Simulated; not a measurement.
# C₂ (singlet): one geometry, many settings at distance C1–C2 = 1.004 Å

What do other methods and options give for C₂ (singlet) at this geometry, and how long do they take?

Program: an electronic-structure code, Gaussian basis. Level of theory: the settings change from run to run. These are calculated values, not measurements.

33 further runs of the same task are left out: 6 for a known fault of the program, 25 that didn't finish, 2 set aside as unsound or not needed.

## Step 1: The geometry

The geometry derives from a PBE0/def2-TZVP stationary point (not a proven minimum). One bond is set to the value named and the two fragments are kept rigid.

2 atoms, charge 0, spin multiplicity 1.

Atoms are counted from 1 here; the program's logs count them from 0.

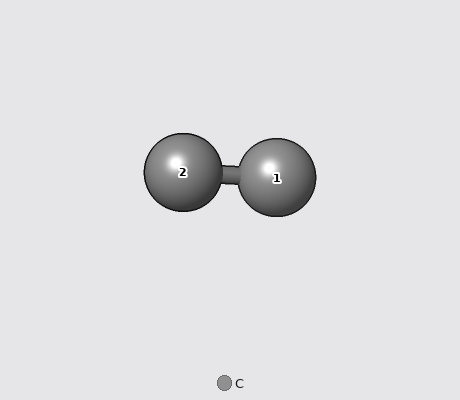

The structure; carbon grey; atoms are numbered from 1 in the order of the file.

Coordinates:

```
C     0.0000    0.0000    0.0000
C     0.0000    0.0000    1.0040
```

## Step 2: MP2 on RHF/6-31G

The input, in.yaml:

```yaml
crystal:
  periodic: [false, false, false]
  atoms:
    - {symbol: C, position_ang: [0.000000, 0.000000, 0.000000]}
    - {symbol: C, position_ang: [0.000000, 0.000000, 1.004000]}
basis:
  gaussian: {orbitals: 6-31G}
magnetization: {spin_polarized: false}
correlation: {method: mp2, electrons: all}
```

Launch:

```
$ dft run in.yaml --threads 1 --pin off --events-out ev --progress --plain --max-ram 2393MiB
```

Standard output:

```text
Functional definition: HF
  name "HF"
  cite "Fock, Z. Phys. 61, 126 (1930) doi:10.1007/BF01340294"
  parent pbe
  exchange = exact_x
  correlation = 0
254 factors; integrals over basis functions are off by at most 1.6e-4 eV
mean field evaluation 1: about -2045.5921 eV, gradient 8.0e0 eV
mean field evaluation 2: about -2045.6063 eV, gradient 8.1e0 eV
mean field evaluation 4: about -2045.8958 eV, gradient 2.8e-1 eV
mean field evaluation 8: about -2045.8960 eV, gradient 8.7e-7 eV
mean field -2045.89604630 eV, -75.1852929435 hartree, gradient 8.4e-7 eV, S^2 0.000000; 0 other end points of the search recorded, 0 dependent functions left out; unrestricted orbitals would lower it
mean field evaluation 16: about -2048.8918 eV, gradient 4.5e0 eV
unrestricted determinant -2049.72989226 eV, -75.3261841837 hartree, S^2 1.1882
reference -2045.89604630 eV, -75.1852929435 hartree; 6, 6 occupied and 12, 12 virtual orbitals, 254 factors
second order -6.60586030 eV of doubles, -0.00000000 eV of singles
Total energy: -2052.50190661 eV, -75.4280538321 hartree
```

Wall time 0.12 s (1 thread of Arm Neoverse V1, shared host).

## Step 3: NEVPT4(SD)(2,6)/6-31G

The input, in.yaml:

```yaml
crystal:
  periodic: [false, false, false]
  atoms:
    - {symbol: C, position_ang: [0.000000, 0.000000, 0.000000]}
    - {symbol: C, position_ang: [0.000000, 0.000000, 1.004000]}
basis:
  gaussian: {orbitals: 6-31G}
hamiltonian: {pseudopotentials: {relativity: none}}
correlation: {method: fic_nevpt4_sd, electrons: all, active_space: {window: {electrons: 2, orbitals: 6}, states: [{multiplicity: 1, weights: [1, 1, 1, 0.5]}], root: 1}}
accuracy: high
```

Launched as before.

Standard output, shortened:

```text
Functional definition: HF
  name "HF"
  cite "Fock, Z. Phys. 61, 126 (1930) doi:10.1007/BF01340294"
  parent pbe
[...]
409 factors; integrals over basis functions are off by at most 2.1e-9 eV
[...]
mean field -2045.89620181 eV, -75.1852986583 hartree, gradient 1.1e-8 eV, S^2 0.000000; 0 other end points of the search recorded, 0 dependent functions left out; unrestricted orbitals would lower it
reference -2045.89620181 eV, -75.1852986583 hartree; 6, 6 occupied and 12, 12 virtual orbitals, 409 factors
state -2046.49428059 eV, -75.2072776482 hartree
state -2045.37598444 eV, -75.1661810226 hartree
state -2043.09933220 eV, -75.0825155958 hartree
state -2035.17724648 eV, -74.7913843154 hartree
state -2046.49428059 eV, -75.2072776482 hartree; corrected -2052.49417125 eV, -75.4277695630 hartree
state -2045.37598444 eV, -75.1661810226 hartree; corrected -2049.25687925 eV, -75.3088012761 hartree
state -2043.09933220 eV, -75.0825155958 hartree; corrected -2046.32206285 eV, -75.2009487627 hartree
state -2035.17724648 eV, -74.7913843154 hartree; corrected -2040.23019012 eV, -74.9770765692 hartree
Total energy: -2049.25687925 eV, -75.3088012761 hartree
```

It took 1.5 s on 1 thread of Arm Neoverse V1, shared host.

From the report: 10 determinants; active occupations (of the averaged states) 0.99, 0.85, 0.14, 0.01, 0.00, 0.00.

## Step 4: NEVPT4(SD)(6,6)/def2-SVP

The input, in.yaml:

```yaml
crystal:
  periodic: [false, false, false]
  atoms:
    - {symbol: C, position_ang: [0.000000, 0.000000, 0.000000]}
    - {symbol: C, position_ang: [0.000000, 0.000000, 1.004000]}
basis:
  gaussian: {orbitals: def2-SVP}
correlation: {method: fic_nevpt4_sd, electrons: valence, active_space: {window: {electrons: 6, orbitals: 6}}}
```

The command is unchanged.

Standard output:

```text
Functional definition: HF
  name "HF"
  cite "Fock, Z. Phys. 61, 126 (1930) doi:10.1007/BF01340294"
  parent pbe
  exchange = exact_x
  correlation = 0
290 factors; integrals over basis functions are off by at most 4.0e-4 eV
mean field evaluation 1: about -2044.7653 eV, gradient 1.2e1 eV
mean field evaluation 2: about -2044.7846 eV, gradient 1.2e1 eV
mean field evaluation 4: about -2045.1433 eV, gradient 1.1e0 eV
mean field evaluation 8: about -2045.1487 eV, gradient 2.9e-4 eV
mean field evaluation 16: about -2044.9926 eV, gradient 3.3e0 eV
mean field -2045.14866643 eV, -75.1578272397 hartree, gradient 1.1e-6 eV, S^2 0.000000; 2 other end points of the search recorded, 0 dependent functions left out; unrestricted orbitals would lower it
reference -2045.14866643 eV, -75.1578272397 hartree; 6, 6 occupied and 22, 22 virtual orbitals, 290 factors
state -2050.74653904 eV, -75.3635452637 hartree
state -2050.74653904 eV, -75.3635452637 hartree; corrected -2054.24077436 eV, -75.4919560435 hartree
Total energy: -2054.24077436 eV, -75.4919560435 hartree
```

It took 0.69 s on 1 thread of Arm Neoverse V1, shared host.

From the report: 56 determinants; active occupations 1.94, 1.94, 1.42, 0.58, 0.06, 0.06.

## Step 5: CCSD on RHF/STO-3G

The input, in.yaml:

```yaml
crystal:
  periodic: [false, false, false]
  atoms:
    - {symbol: C, position_ang: [0.000000, 0.000000, 0.000000]}
    - {symbol: C, position_ang: [0.000000, 0.000000, 1.004000]}
basis:
  gaussian: {orbitals: STO-3G, point_charges: [{charge: 1.00, position_ang: [4.955, -0.901, -0.599]}]}
magnetization: {spin_polarized: false}
correlation: {method: ccsd, electrons: valence, diis_vectors: 12}
```

Launched as before.

Standard output, shortened:

```text
Functional definition: HF
  name "HF"
  cite "Fock, Z. Phys. 61, 126 (1930) doi:10.1007/BF01340294"
  parent pbe
[...]
130 factors; integrals over basis functions are off by at most 4.6e-5 eV
[...]
mean field -2020.63485891 eV, -74.2569614295 hartree, gradient 4.5e-6 eV, S^2 0.000000; 0 other end points of the search recorded, 0 dependent functions left out; unrestricted orbitals would lower it
[...]
unrestricted determinant -2024.47672943 eV, -74.3981475669 hartree, S^2 1.1396
2 core orbitals not correlated: weight in the atoms' cores, before any rotation towards them, 1.000 or more for the frozen orbitals, at most 0.000 for the correlated occupied ones
reference -2020.63485891 eV, -74.2569614295 hartree; 4, 4 occupied and 4, 4 virtual orbitals, 130 factors
second order -5.50251477 eV of doubles, -0.00000000 eV of singles
cycle   1  -4.93916163 eV  change   -5.3e-1 eV  update   1.0e-1
[...]
cycle  15  -6.41032037 eV  change    6.8e-7 eV  update   2.4e-7
WARN: the results are in doubt because among natural orbitals full CI differs from the method by -0.319 eV
Total energy: -2027.04517928 eV, -74.4925363580 hartree
In doubt: among natural orbitals full CI differs from the method by -0.319 eV
```

It took 0.21 s on 1 thread of Arm Neoverse V1, shared host.

From the report: correlation -6.4103 eV; T1 0.039; largest double amplitude 0.55. The program marks this result as in doubt; its last lines say why.

## Step 6: MP2 on RHF/cc-pVTZ-DK

The input, in.yaml:

```yaml
crystal:
  periodic: [false, false, false]
  atoms:
    - {symbol: C, position_ang: [0.000000, 0.000000, 0.000000]}
    - {symbol: C, position_ang: [0.000000, 0.000000, 1.004000]}
basis:
  gaussian: {orbitals: cc-pVTZ-DK, point_charges: [{charge: 1.00, position_ang: [4.061, -0.522, 0.988]}]}
magnetization: {spin_polarized: false}
correlation: {method: mp2, electrons: outside_noble_gas}
output: {forces: true}
```

Same command.

Standard output, shortened:

```text
Functional definition: HF
  name "HF"
  cite "Fock, Z. Phys. 61, 126 (1930) doi:10.1007/BF01340294"
  parent pbe
[...]
352 factors; integrals over basis functions are off by at most 1.2e-3 eV
[...]
mean field -2048.96816595 eV, -75.2981912583 hartree, gradient 3.5e-6 eV, S^2 0.000000; 2 other end points of the search recorded, 0 dependent functions left out; unrestricted orbitals would lower it
[...]
unrestricted determinant -2052.53095746 eV, -75.4291214311 hartree, S^2 1.1318
2 core orbitals not correlated: weight in the atoms' cores, before any rotation towards them, 1.000 or more for the frozen orbitals, at most 0.000 for the correlated occupied ones
reference -2048.96816595 eV, -75.2981912583 hartree; 4, 4 occupied and 54, 54 virtual orbitals, 352 factors
second order -8.76634684 eV of doubles, -0.00000000 eV of singles
[...]
Total energy: -2057.73451280 eV, -75.6203485628 hartree
Relativity: scalar
Atom 0 at     0.000000     0.000000     0.000000 Å, force     0.011940    -0.001535   -39.728272 eV/Å
Atom 1 at     0.000000     0.000000     1.004000 Å, force    -0.063258     0.008131    39.731426 eV/Å
Dipole moment:     0.335883    -0.043174     0.004232 e Å
```

Wall time 0.51 s (1 thread of Arm Neoverse V1, shared host).

## Step 7: MRCISD+Q(8,7)/STO-3G

The input, in.yaml:

```yaml
crystal:
  periodic: [false, false, false]
  atoms:
    - {symbol: C, position_ang: [0.000000, 0.000000, 0.000000]}
    - {symbol: C, position_ang: [0.000000, 0.000000, 1.004000]}
basis:
  gaussian: {orbitals: STO-3G, point_charges: [{charge: 0.50, position_ang: [4.618, -0.891, -0.719]}]}
hamiltonian: {pseudopotentials: {relativity: scalar}}
correlation: {method: fic_mrcisd_q, electrons: outside_noble_gas, active_space: {window: {electrons: 8, orbitals: 7}}}
```

The command is unchanged.

Standard output, shortened:

```text
Functional definition: HF
  name "HF"
  cite "Fock, Z. Phys. 61, 126 (1930) doi:10.1007/BF01340294"
  parent pbe
[...]
130 factors; integrals over basis functions are off by at most 4.6e-5 eV
[...]
mean field -2021.23587463 eV, -74.2790483496 hartree, gradient 3.4e-6 eV, S^2 0.000000; 0 other end points of the search recorded, 0 dependent functions left out; unrestricted orbitals would lower it
reference -2021.23587463 eV, -74.2790483496 hartree; 6, 6 occupied and 4, 4 virtual orbitals, 130 factors
state -2027.45094970 eV, -74.5074481458 hartree
contracted CI cycle   1: correlation 0.00000000 eV, 0.0000000000 hartree, residual 6.55e0 eV
contracted CI cycle   2: correlation -0.50094055 eV, -0.0184092256 hartree, residual 6.59e-1 eV
contracted CI cycle   3: correlation -0.50542670 eV, -0.0185740885 hartree, residual 5.01e-2 eV
contracted CI cycle   4: correlation -0.50545080 eV, -0.0185749744 hartree, residual 3.83e-3 eV
contracted CI cycle   5: correlation -0.50545095 eV, -0.0185749798 hartree, residual 4.71e-4 eV
state -2027.45094970 eV, -74.5074481458 hartree; corrected -2027.95948323 eV, -74.5261364083 hartree
Total energy: -2027.95948323 eV, -74.5261364083 hartree
Relativity: scalar
```

Wall time 1 s (1 thread of Arm Neoverse V1, shared host).

From the report: 1,225 determinants; active occupations 2.00, 1.93, 1.93, 1.46, 0.53, 0.07, 0.07.

## Step 8: CCSD on UHF/STO-3G

The input, in.yaml:

```yaml
crystal:
  periodic: [false, false, false]
  atoms:
    - {symbol: C, position_ang: [0.000000, 0.000000, 0.000000]}
    - {symbol: C, position_ang: [0.000000, 0.000000, 1.004000]}
basis:
  gaussian: {orbitals: STO-3G}
magnetization: {spin_polarized: true, initial_magnetization: 0}
correlation: {method: ccsd, electrons: valence}
```

Launched as before.

Standard output, shortened:

```text
Functional definition: HF
  name "HF"
  cite "Fock, Z. Phys. 61, 126 (1930) doi:10.1007/BF01340294"
  parent pbe
[...]
130 factors; integrals over basis functions are off by at most 4.6e-5 eV
[...]
mean field -2024.45662745 eV, -74.3974088326 hartree, gradient 8.7e-7 eV, S^2 1.140570; 9 other end points of the search recorded, 0 dependent functions left out
determinant -2024.45662745 eV, -74.3974088326 hartree, with singles and doubles -2026.98346534 eV, -74.4902684123 hartree
determinant -2019.96981048 eV, -74.2325213506 hartree, with singles and doubles -2023.02760259 eV, -74.3448931380 hartree
determinant -2020.59902522 eV, -74.2556445655 hartree, with singles and doubles -2026.97715820 eV, -74.4900366293 hartree
determinant -2024.45662745 eV, -74.3974088326 hartree, with singles and doubles -2027.08617583 eV, -74.4940429535 hartree
determinant -2020.59902522 eV, -74.2556445655 hartree, with singles and doubles -2027.02508353 eV, -74.4917978526 hartree
2 core orbitals not correlated: weight in the atoms' cores, before any rotation towards them, 1.000 or more for the frozen orbitals, at most 0.000 for the correlated occupied ones
reference -2024.45662745 eV, -74.3974088326 hartree; 4, 4 occupied and 4, 4 virtual orbitals, 130 factors
second order -1.88362714 eV of doubles, -0.00000000 eV of singles
cycle   1  -2.62954677 eV  change    1.6e-6 eV  update   1.5e-6
WARN: the results are in doubt because among natural orbitals full CI differs from the method by -0.256 eV
Total energy: -2027.08617421 eV, -74.4940428940 hartree
In doubt: among natural orbitals full CI differs from the method by -0.256 eV
```

Wall time 0.36 s (1 thread of Arm Neoverse V1, shared host).

From the report: ⟨S²⟩ of the determinant 1.141 (pure singlet: 0.00); correlation -2.6295 eV; T1 0.049; largest double amplitude 0.27. The determinant is far from a pure spin state, so its energy mixes those of several spin states (harmless only where they are near-degenerate, as at dissociation). Mind the lines of doubt at the end of the log.

## Step 9: CISD/6-31G

The input, in.yaml:

```yaml
crystal:
  periodic: [false, false, false]
  atoms:
    - {symbol: C, position_ang: [0.000000, 0.000000, 0.000000]}
    - {symbol: C, position_ang: [0.000000, 0.000000, 1.004000]}
basis:
  gaussian: {orbitals: 6-31G}
hamiltonian: {pseudopotentials: {relativity: scalar}}
correlation: {active_space: {ras: {orbitals: [4, 0, 12], electrons: 8, max_holes: 2, max_particles: 2}, fixed_orbitals: true}}
output: {forces: true}
```

The command is unchanged.

Standard output:

```text
Functional definition: HF
  name "HF"
  cite "Fock, Z. Phys. 61, 126 (1930) doi:10.1007/BF01340294"
  parent pbe
  exchange = exact_x
  correlation = 0
254 factors; integrals over basis functions are off by at most 1.6e-4 eV
mean field evaluation 1: about -2046.3849 eV, gradient 8.0e0 eV
mean field evaluation 2: about -2046.3991 eV, gradient 8.0e0 eV
mean field evaluation 4: about -2046.6877 eV, gradient 2.8e-1 eV
mean field evaluation 8: about -2046.6879 eV, gradient 8.8e-7 eV
mean field -2046.68789426 eV, -75.2143928192 hartree, gradient 8.0e-7 eV, S^2 0.000000; 0 other end points of the search recorded, 0 dependent functions left out
reference -2046.68789426 eV, -75.2143928192 hartree; 6, 6 occupied and 12, 12 virtual orbitals, 254 factors
state -2052.94069083 eV, -75.4441788548 hartree
the calculation of the forces begins
Total energy: -2052.94069083 eV, -75.4441788548 hartree
Relativity: scalar
Atom 0 at     0.000000     0.000000     0.000000 Å, force    -0.000000    -0.000000   -45.738941 eV/Å
Atom 1 at     0.000000     0.000000     1.004000 Å, force     0.000000     0.000000    45.738941 eV/Å
Dipole moment:    -0.000000     0.000000    -0.000000 e Å
```

Wall time 0.21 s (1 thread of Arm Neoverse V1, shared host).

From the report: 453 determinants.

## Step 10: CCSD(T)/6-31++G**

The input, in.yaml:

```yaml
crystal:
  periodic: [false, false, false]
  atoms:
    - {symbol: C, position_ang: [0.000000, 0.000000, 0.000000]}
    - {symbol: C, position_ang: [0.000000, 0.000000, 1.004000]}
basis:
  gaussian: {orbitals: "6-31++G**"}
magnetization: {spin_polarized: false}
hamiltonian: {xc: {name: PBE0}}
correlation: {method: ccsd_t, electrons: outside_noble_gas}
accuracy: high
scf: {lower_state_search: off}
```

Same command.

Standard output, shortened:

```text
Functional definition: PBE0
  name "PBE0"
  cite "Adamo & Barone, J. Chem. Phys. 110, 6158 (1999) doi:10.1063/1.478522"
  cite "Perdew, Burke & Ernzerhof, Phys. Rev. Lett. 77, 3865 (1996) doi:10.1103/PhysRevLett.77.3865"
  parent pbe
[...]
644 factors; integrals over basis functions are off by at most 3.4e-9 eV
[...]
mean field -2057.80843761 eV, -75.6230652495 hartree, gradient 5.3e-9 eV, S^2 0.000000; 0 other end points of the search recorded, 0 dependent functions left out
2 core orbitals not correlated: weight in the atoms' cores, before any rotation towards them, 1.000 or more for the frozen orbitals, at most 0.000 for the correlated occupied ones
reference -2046.96546102 eV, -75.2245932095 hartree; 4, 4 occupied and 32, 32 virtual orbitals, 644 factors
second order -8.44966856 eV of doubles, -0.16505187 eV of singles
cycle   1  -7.56171805 eV  change    2.4e-1 eV  update   1.1e-1
[...]
cycle  26  -8.54150790 eV  change   3.5e-10 eV  update  1.6e-10
perturbative correction -0.76872204 eV, -0.0282500139 hartree
WARN: these amplitudes may be one of several solutions (largest doubles amplitude 0.41, level shift 2.48 eV)
Total energy: -2056.27569096 eV, -75.5667378490 hartree
Checks for a lower state left out: stability, starts, cluster_reference, orbital_swaps, neighbouring_geometries, increment
```

It took 0.87 s on 1 thread of Arm Neoverse V1, shared host.

From the report: correlation -9.3102 eV; T1 0.016; largest double amplitude 0.41. The orbitals are Kohn-Sham ones, so correlation energy and T1 don't compare with those on Hartree-Fock orbitals. The report flags that the cluster equations may have other roots.

## Step 11: The runs in one table

 † marks a result that the program doubts.

```
                                                       level         correlated  functions  energy (eV)    time
                                            MP2 on RHF/6-31G                all         18   -2052.5019  0.12 s
        NEVPT4(SD)(2,6)/6-31G (excited root 1 of an average)                all         18   -2049.2569   1.5 s
                                    NEVPT4(SD)(6,6)/def2-SVP            valence         28   -2054.2408  0.69 s
                CCSD on RHF/STO-3G (beside a point charge) †            valence         10   -2027.0452  0.21 s
               MP2 on RHF/cc-pVTZ-DK (beside a point charge)  outside noble gas         60   -2057.7345  0.51 s
MRCISD+Q(8,7)/STO-3G (beside a point charge, relativity set)  outside noble gas         10   -2027.9595     1 s
                                        CCSD on UHF/STO-3G †            valence         10   -2027.0862  0.36 s
                                 CISD/6-31G (relativity set)            valence         18   -2052.9407  0.21 s
                      CCSD(T)/6-31++G** (on PBE0 orbitals) †  outside noble gas         38   -2056.2757  0.87 s
```

## Step 12: Outcome

| quantity | value |
| --- | --- |
| runs | 9 |
| quickest | MP2 on RHF/6-31G, 0.12 s |
| slowest | NEVPT4(SD)(2,6)/6-31G (excited root 1 of an average), 1.5 s |

**Reading.** Total energies in different bases, with other cores or another treatment of relativity can't be set against each other. NEVPT4(SD)(2,6)/6-31G (excited root 1 of an average) took 13 times as long as MP2 on RHF/6-31G; the jobs differ in more than the method.
